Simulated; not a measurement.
# Relaxation around a Zn vacancy in ZnS

A Zn vacancy in ZnS, a crystal with space group F4̄3m: charge state −1, in a supercell of 53 atoms whose total spin moment was set to 1 μB. The atoms were relaxed with r²SCAN.

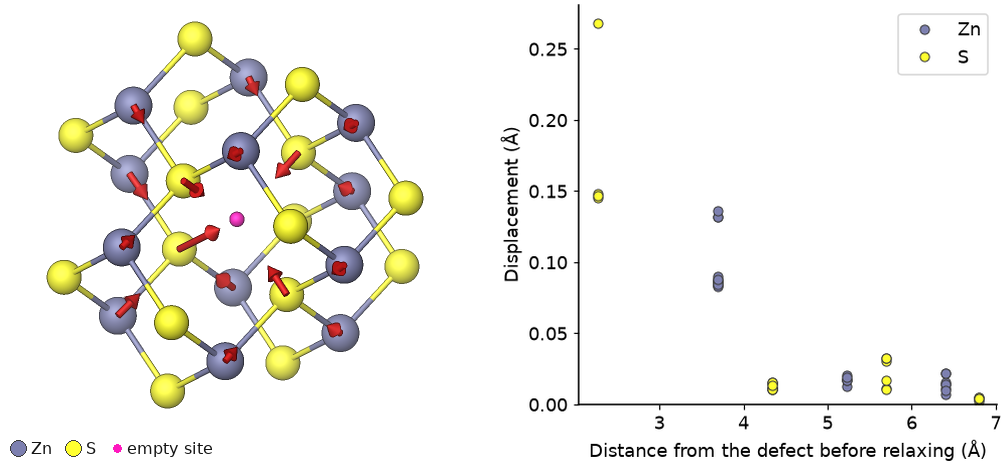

Left: the surroundings of the defect before relaxing, with arrows 6 times as long as the displacements. Right: how far each atom moves.

The nearest neighbours of the empty site are four S. Their distance from it shrinks from 2.26 to 2.09 Å on average. They don't all do so alike: afterwards they lie between 2.00 and 2.12 Å away. The largest displacement is 0.27 Å; beyond 5.5 Å, half the shortest distance between a defect and its periodic image, no atom moves by more than 0.04 Å.

Cost of the run (relaxation of atoms, r2SCAN, spin-polarised, Zn26S27, 53 atoms, charge -1, k-mesh 1×1×1, cutoff 500 eV): 10 min of wall time on 4 threads of Arm Neoverse V2, shared host.
